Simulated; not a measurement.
# Cost against accuracy in the optics of BN

How far do the settings move the optical read-outs of BN? The cell comes from an older database entry, whose edges can differ from later determinations, mostly by under a per cent.

Calculated with an electronic-structure code; DFT, PBE, plane-wave PAW, default files, scalar-relativistic, independent-particle optical response without local fields.

The database entry behind the starting cell has ideal inner coordinates that were not refined, so it need not match the best structure at ambient conditions.

In doubt: masses and optical values from hybrid runs of this build are listed as unsure, which bears on optical spectra.

## Step 1: Set-up

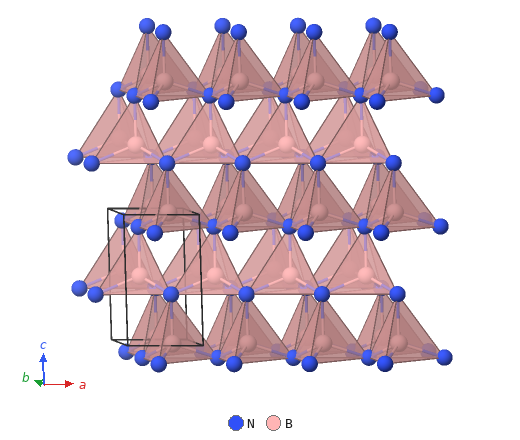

The starting structure, seen slightly off an axis (nitrogen blue, boron pink). 4×2×2 cells are drawn. Some periodic images of atoms are drawn too.

## Step 2: Spectrum

With the density converged, the vertical transitions are summed over the zone.

input.yaml

```yaml
crystal:
  lattice:
    - [2.536, 0.0, 0.0]
    - [-1.268, 2.196240424, 0.0]
    - [0.0, 0.0, 4.199]
  atoms:
    - { symbol: "N", position: [0.3333333333, 0.6666666667, 0.875] }
    - { symbol: "N", position: [0.6666666667, 0.3333333333, 0.375] }
    - { symbol: B, position: [0.3333333333, 0.6666666667, 0.5] }
    - { symbol: B, position: [0.6666666667, 0.3333333333, 0.0] }
kpoints:
  mp_grid: { grid: [10, 10, 5] }
scf:
  occupations: { method: fixed }
hamiltonian:
  xc: pbe
  pseudopotentials: { kind: paw }
output:
  optics:
    e_range: [0, 20]
    de: 0.05
    sigma: 0.1
    nscf_kmesh: { grid: [12, 12, 6] }
    bands: { spectra_wanted_up_to: 20 }
```

The run is started by

```
> dft run input.yaml --threads 4 --pin off --max-ram 8192MiB --backend cpu --events-out ev --progress --plain --runs-dir out
```

Numbers of over 12 decimals in the logs are rounded to 6 here.

Output:

```text
[...]
Crystal: 4 atoms, lattice volume = 23.387 Å³
Basis set: ecut = 420 eV, 465 PW (Γ)
Bands: 12, of which v1, the nominal top of the filled ones, is band 8 counted from 1 (7 counted from 0)
[...]
Space group: P63mc (ITA 186), of the structure as read, at distance tolerance 2.9e-5 Å
k-points: 42 of 500 (time reversal used)
[...]
preconditioner: auto → none  [insulator: Δε(μ)=5.397 eV  Ē_g=17.750 eV  n_scr=2 (ndim 8)  ℏωp=30.7 eV  f_vac=0.000  ε∞_Penn≈4.0]
[...]
SCF 1 converged in 7 iterations: F = -1084.470713 eV  dr2 = 8.35e-13
[...]
SCF converged after 7 iterations
Free energy (F): -1084.470713 eV
[...]
Fermi energy:    11.493935 eV
[...]
(head of the table of spectra)
# eps_inf(xx yy zz) = 4.651311 4.651311 4.820179
# eps_inf_bands = all
# eps_inf_summed_bands(xx yy zz) = 4.602343 4.602343 4.774018
# eps_inf_completed(xx yy zz) = 4.651311 4.651311 4.820179
# k_sum = mesh_cells
# eps2_relative_error = 0.0004
# eps_inf_relative_error = 0.0043
# f_sum_n_eff(xx yy zz) = 12.794870 12.794870 12.837298 of n_electrons = 16.000000
# f_sum_n_eff_momentum_only(xx yy zz) = 13.667411 13.667411 13.714273
# n_bands = 24
# n_bands_set_by = photon_energy
# valid_up_to_ev = 28.232827
# evaluated_top_ev = 55.100000
# all_electron_strengths = true
# band_completion = completed
# lanczos_steps = 5
# wanted_up_to_ev = 20.000000
# change_inside_cells = 0.0006 (estimated)
```

The job ended after 15 s (4 threads of Intel Xeon Platinum 8488C (Sapphire Rapids), shared host; peak memory 0.75 GiB; 58 s of CPU time).

This step gave:

- electronic dielectric constant ε∞, mean over x, y and z (by symmetry where fewer were run): 4.708
- absorption onset, first axis (α over 10⁴ cm⁻¹, or the direct gap if that lies higher): 8.508 eV
- main peak of Im epsilon, first axis: 10.77 eV
- least direct gap on the mesh: 8.361 eV
- bands summed: 24
- spectra valid up to: 28.23 eV
- program's estimate of the k-sum error in Im epsilon: 0.04 %
- electrons in the f-sum: 12.79

The Im ε has structure finer than the step of the table below, so its rows give means over 1 eV, whole bins alone (the curve runs from 0 to 20 eV). Peaks (eV: height): E ∥ x or y 10.8: 18.6; E ∥ z 10.7: 15.6, 13.6: 10.0.

Im ε against photon energy; means over each step:

| photon energy (eV) | E ∥ x or y | E ∥ z |
| --- | --- | --- |
| 7 | 0 | 0 |
| 8 | 0.00456 | 0.0169 |
| 9 | 0.680 | 2.71 |
| 10 | 5.07 | 10.2 |
| 11 | 14.9 | 13.7 |
| 12 | 12.3 | 8.60 |
| 13 | 8.11 | 8.39 |
| 14 | 8.08 | 8.20 |
| 15 | 5.83 | 5.17 |
| 16 | 3.91 | 3.75 |
| 17 | 2.96 | 2.49 |
| 18 | 2.11 | 1.67 |
| 19 | 1.79 | 1.44 |

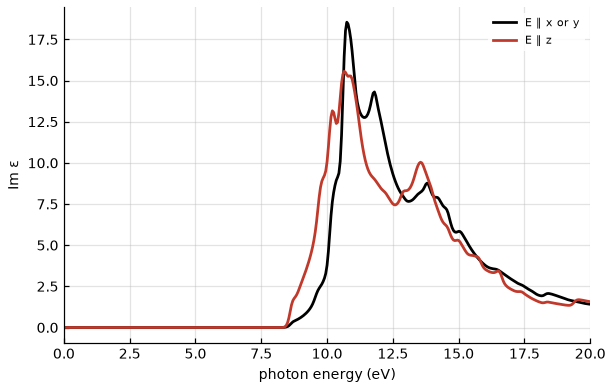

Im ε against photon energy.

## Step 3: Base functional on a coarse mesh, 8×8×4

A hybrid is affordable only on a coarse mesh and without interpolation, so the base functional is run as a yardstick in that way too.

input.yaml, the sections that differ from step 2:

```yaml
kpoints:
  mp_grid: { grid: [6, 6, 3] }
scf:
  occupations: { method: fixed }
  n_extra_bands: 16
output:
  optics:
    e_range: [0, 12]
    de: 0.05
    sigma: 0.2
    nscf_kmesh: { grid: [8, 8, 4] }
    kdotp_interpolation: "off"
    bands: scf
# crystal, hamiltonian: as in step 2
```

Output:

```text
[...]
Crystal: 4 atoms, lattice volume = 23.387 Å³
Basis set: ecut = 420 eV, 465 PW (Γ)
Bands: 24, of which v1, the nominal top of the filled ones, is band 8 counted from 1 (7 counted from 0)
[...]
k-points: 14 of 108 (time reversal used)
[...]
SCF 1 converged in 7 iterations: F = -1084.463743 eV  dr2 = 4.88e-13
[...]
SCF converged after 7 iterations
Free energy (F): -1084.463743 eV
[...]
Fermi energy:    11.496231 eV
[...]
(head of the table of spectra)
# eps_inf(xx yy zz) = 4.615222 4.615222 4.772420
# eps_inf_bands = summed_by_request
# eps_inf_summed_bands(xx yy zz) = 4.615222 4.615222 4.772420
# k_sum = mesh_points (output.optics.kdotp_interpolation: off)
# eps_inf_relative_error = 0.0275
# f_sum_n_eff(xx yy zz) = 12.801034 12.801034 12.828852 of n_electrons = 16.000000
# f_sum_n_eff_momentum_only(xx yy zz) = 13.677214 13.677214 13.705743
# n_bands = 24
# valid_up_to_ev = 27.931323
# evaluated_top_ev = 55.100000
# all_electron_strengths = true
```

Wall time 0.97 s (4 threads); peak memory 0.4 GiB; 2.7 s of CPU time.

Numbers from this step:

| Quantity | Value |
| --- | --- |
| electronic dielectric constant ε∞, mean over x, y and z (by symmetry where fewer were run) | 4.668 |
| least direct gap on the mesh | 8.357 eV |
| spectra valid up to | 27.93 eV |
| electrons in the f-sum | 12.80 |

The sum runs over mesh points 0.37 Å⁻¹ apart with no interpolation, so peaks are partly noise of the mesh and static values carry its error.

The runs together, line E ∥ x or y. The Im ε, E ∥ x or y by photon energy; read off at these points:

| photon energy (eV) | base run | base functional on a coarse mesh, 8×8×4 |
| --- | --- | --- |
| 8.0 | 0 | 3.7e-4 |
| 9.0 | 0.608 | 0.572 |
| 10.0 | 3.79 | 3.72 |
| 10.6 | 14.0 | 21.5 |
| 10.8 | 18.4 | 18.7 |
| 11.0 | 15.9 | 13.8 |
| 11.8 | 14.3 | 11.5 |
| 12.0 | 12.9 | 11.9 |
| 13.0 | 7.73 | - |
| 14.0 | 8.07 | - |
| 15.0 | 5.84 | - |
| 16.0 | 3.79 | - |
| 17.0 | 2.94 | - |
| 18.0 | 1.99 | - |
| 19.0 | 1.78 | - |
| 20.0 | 1.42 | - |

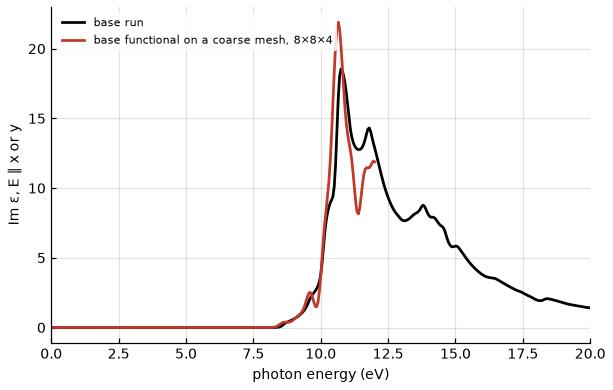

Im ε, E ∥ x or y against photon energy.

ε∞ goes from 4.71 to 4.67 and the least direct gap stays at 8.36 eV, in 6.5 % of the base run's time. The lines are 0.2 eV wide here and 0.1 eV there, which moves peaks by itself. This run lacks the estimate for the higher bands; the summed bands alone gave 4.66 in the other.

## Step 4: Hybrid HSE06

With a share of exact exchange the empty bands move up; the electron-hole attraction is still left out at this level.

This step: DFT, HSE06, plane-wave PAW, default files, scalar-relativistic, independent-particle optical response without local fields.

Edit input.yaml of step 3 so:

```diff
@@ -16,3 +16,3 @@
 hamiltonian:
-  xc: pbe
+  xc: hse06
   pseudopotentials: { kind: paw }
@@ -24,3 +24,2 @@
     nscf_kmesh: { grid: [8, 8, 4] }
-    kdotp_interpolation: "off"
     bands: scf
```

Output:

```text
[...]
Crystal: 4 atoms, lattice volume = 23.387 Å³
Basis set: ecut = 420 eV, 465 PW (Γ)
Bands: 24, of which v1, the nominal top of the filled ones, is band 8 counted from 1 (7 counted from 0)
[...]
k-points: 14 of 108 (time reversal used)
[...]
SCF 3 converged in 6 iterations: F = -1084.830057 eV  dr2 = 1.68e-12
[...]
SCF 4 converged in 3 iterations: F = -1084.830057 eV  dr2 = 3.74e-12
[...]
Free energy (F): -1084.830057 eV
[...]
Fermi energy:    10.637061 eV
[...]
(head of the table of spectra)
# eps_inf(xx yy zz) = 4.043914 4.043914 4.165773
# eps_inf_bands = summed_by_request
# eps_inf_summed_bands(xx yy zz) = 4.043914 4.043914 4.165773
# k_sum = mesh_points (a hybrid's exchange is known at the k-points alone)
# f_sum_n_eff(xx yy zz) = 14.263611 14.263611 14.294832 of n_electrons = 16.000000
# f_sum_n_eff_momentum_only(xx yy zz) = 12.226841 12.226841 12.247874
# n_bands = 24
# valid_up_to_ev = 26.146987
# evaluated_top_ev = 59.000000
# all_electron_strengths = true
```

The job ended after 88 s (4 threads; peak memory 0.69 GiB; 5.3 min of CPU time).

Numbers from this step:

| Item | Value |
| --- | --- |
| electronic dielectric constant ε∞, mean over x, y and z (by symmetry where fewer were run) | 4.085 |
| least direct gap on the mesh | 10.02 eV |
| spectra valid up to | 26.15 eV |
| electrons in the f-sum | 14.26 |

The sum runs over mesh points 0.37 Å⁻¹ apart with no interpolation, so peaks are partly noise of the mesh and static values carry its error.

The Im ε, E ∥ x or y has structure finer than the step of the table below, so its rows give means over 1 eV, whole bins alone (the curve runs from 0 to 12 eV). Peaks (eV: height): yardstick 10.7: 21.9.

The runs together, line E ∥ x or y. The Im ε, E ∥ x or y by photon energy; means over each step:

| photon energy (eV) | yardstick | hybrid HSE06 |
| --- | --- | --- |
| 7 | 0 | 0 |
| 8 | 0.0287 | 0 |
| 9 | 0.765 | 0 |
| 10 | 6.07 | 0.136 |
| 11 | 14.6 | 1.12 |

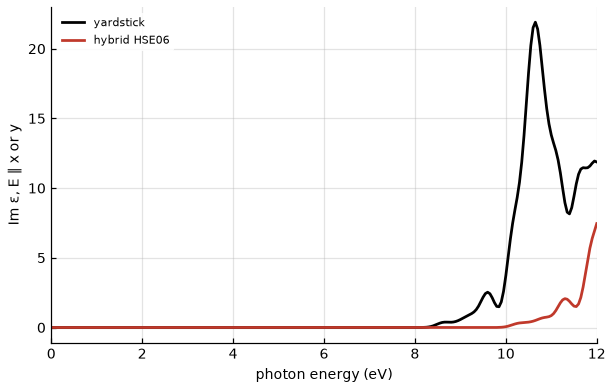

Im ε, E ∥ x or y against photon energy.

Against “base functional on a coarse mesh, 8×8×4”: ε∞ goes from 4.67 to 4.08 and the least direct gap goes from 8.36 to 10.0 eV, at 91 times that run's time.

## Step 5: Functional LDA

The cell stays as it is, so only the potential changes with the functional.

This step: DFT, LDA, plane-wave PAW, default files, scalar-relativistic, independent-particle optical response without local fields.

Edit input.yaml of step 4 so:

```diff
@@ -11,8 +11,7 @@
 kpoints:
-  mp_grid: { grid: [6, 6, 3] }
+  mp_grid: { grid: [10, 10, 5] }
 scf:
   occupations: { method: fixed }
-  n_extra_bands: 16
 hamiltonian:
-  xc: hse06
+  xc: lda
   pseudopotentials: { kind: paw }
@@ -20,6 +19,6 @@
   optics:
-    e_range: [0, 12]
+    e_range: [0, 20]
     de: 0.05
-    sigma: 0.2
-    nscf_kmesh: { grid: [8, 8, 4] }
-    bands: scf
+    sigma: 0.1
+    nscf_kmesh: { grid: [12, 12, 6] }
+    bands: { spectra_wanted_up_to: 20 }
```

Output:

```text
[...]
Crystal: 4 atoms, lattice volume = 23.387 Å³
Basis set: ecut = 420 eV, 465 PW (Γ)
Bands: 12, of which v1, the nominal top of the filled ones, is band 8 counted from 1 (7 counted from 0)
[...]
k-points: 42 of 500 (time reversal used)
[...]
SCF 1 converged in 7 iterations: F = -1052.858227 eV  dr2 = 2.78e-12
[...]
SCF converged after 7 iterations
Free energy (F): -1052.858227 eV
[...]
Fermi energy:    11.236235 eV
[...]
(head of the table of spectra)
# eps_inf(xx yy zz) = 4.699992 4.699992 4.864463
# eps_inf_bands = all
# eps_inf_summed_bands(xx yy zz) = 4.650425 4.650425 4.817791
# eps_inf_completed(xx yy zz) = 4.699992 4.699992 4.864463
# k_sum = mesh_cells
# eps2_relative_error = 0.0004
# eps_inf_relative_error = 0.0043
# f_sum_n_eff(xx yy zz) = 12.771280 12.771280 12.816505 of n_electrons = 16.000000
# f_sum_n_eff_momentum_only(xx yy zz) = 13.662748 13.662748 13.710959
# n_bands = 24
# n_bands_set_by = photon_energy
# valid_up_to_ev = 28.036136
# evaluated_top_ev = 54.700000
# all_electron_strengths = true
# band_completion = completed
# lanczos_steps = 5
# wanted_up_to_ev = 20.000000
# change_inside_cells = 0.0006 (estimated)
```

Run time: 15 s. Hardware: 4 threads; peak memory 0.75 GiB.

Numbers from this step:

| Quantity | Value |
| --- | --- |
| electronic dielectric constant ε∞, mean over x, y and z (by symmetry where fewer were run) | 4.755 |
| absorption onset, first axis (α over 10⁴ cm⁻¹, or the direct gap if that lies higher) | 8.393 eV |
| main peak of Im epsilon, first axis | 10.67 eV |
| least direct gap on the mesh | 8.234 eV |
| spectra valid up to | 28.04 eV |
| electrons in the f-sum | 12.77 |

The Im ε, E ∥ x or y has structure finer than the step of the table below, so its rows give means over 2 eV, whole bins alone (the curve runs from 0 to 20 eV). Peaks (eV: height): base run 10.8: 18.6; functional LDA 10.7: 18.6.

The runs together, line E ∥ x or y. Table of Im ε, E ∥ x or y by photon energy; means over each step:

| photon energy (eV) | base run | functional LDA |
| --- | --- | --- |
| 6 | 0 | 0 |
| 8 | 0.0925 | 0.129 |
| 10 | 6.85 | 7.69 |
| 12 | 11.6 | 11.2 |
| 14 | 7.57 | 7.47 |
| 16 | 4.10 | 4.01 |
| 18 | 2.21 | 2.18 |

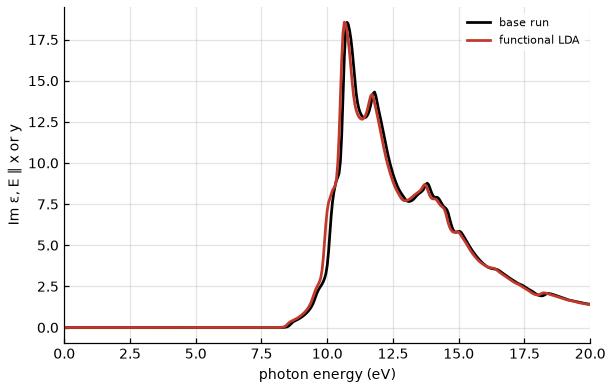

Im ε, E ∥ x or y against photon energy.

ε∞ goes from 4.71 to 4.75, the least direct gap goes from 8.36 to 8.23 eV, the onset goes from 8.51 to 8.39 eV and the main peak goes from 10.8 to 10.7 eV, at about the same cost.

## Step 6: Functional r2SCAN

r2SCAN is a meta-GGA; through the kinetic-energy density it tends to open gaps somewhat over a GGA.

This step: DFT, r2SCAN, plane-wave PAW, default files, scalar-relativistic, independent-particle optical response without local fields.

Edit input.yaml of step 5 so:

```diff
@@ -15,3 +15,3 @@
 hamiltonian:
-  xc: lda
+  xc: r2scan
   pseudopotentials: { kind: paw }
```

Output:

```text
[...]
Crystal: 4 atoms, lattice volume = 23.387 Å³
Basis set: ecut = 500 eV, 591 PW (Γ), exchange–correlation on 80×80×128 points (64 copies of the dense FFT grid, shifted against one another)
Bands: 12, of which v1, the nominal top of the filled ones, is band 8 counted from 1 (7 counted from 0)
[...]
k-points: 42 of 500 (time reversal used)
[...]
SCF 1 converged in 8 iterations: F = -1087.933988 eV  dr2 = 2.44e-13
[...]
SCF converged after 8 iterations
Free energy (F): -1087.933988 eV
[...]
Fermi energy:    11.327155 eV
[...]
(head of the table of spectra)
# eps_inf(xx yy zz) = 4.371174 4.371174 4.523860
# eps_inf_bands = all
# eps_inf_summed_bands(xx yy zz) = 4.324541 4.324541 4.479672
# eps_inf_completed(xx yy zz) = 4.371174 4.371174 4.523860
# k_sum = mesh_cells
# eps2_relative_error = 0.0005
# eps_inf_relative_error = 0.0045
# f_sum_n_eff(xx yy zz) = 13.416774 13.416774 13.453495 of n_electrons = 16.000000
# f_sum_n_eff_momentum_only(xx yy zz) = 13.077077 13.077077 13.114541
# n_bands = 24
# n_bands_set_by = photon_energy
# valid_up_to_ev = 29.747408
# evaluated_top_ev = 57.700000
# all_electron_strengths = true
# band_completion = completed
# lanczos_steps = 5
# wanted_up_to_ev = 20.000000
# change_inside_cells = 0.0005 (estimated)
```

Wall time 17 s (4 threads); peak memory 0.82 GiB.

Numbers from this step:

| Property | Result |
| --- | --- |
| electronic dielectric constant ε∞, mean over x, y and z (by symmetry where fewer were run) | 4.422 |
| absorption onset, first axis (α over 10⁴ cm⁻¹, or the direct gap if that lies higher) | 9.205 eV |
| main peak of Im epsilon, first axis | 11.53 eV |
| least direct gap on the mesh | 9.070 eV |
| spectra valid up to | 29.75 eV |
| program's estimate of the k-sum error in Im epsilon | 0.05 % |
| electrons in the f-sum | 13.42 |

(Continued in part 2 of 2.)

[Logs are printed without paths, hosts, clocks, repeated set-up lines and the standing remarks that a program may print on its own settings, such as how far it seeks lower states.]

[Hosts, paths, dates, database ids (printed as entryN), source tags and the programs' standing remarks are cut or masked in the printed files.]
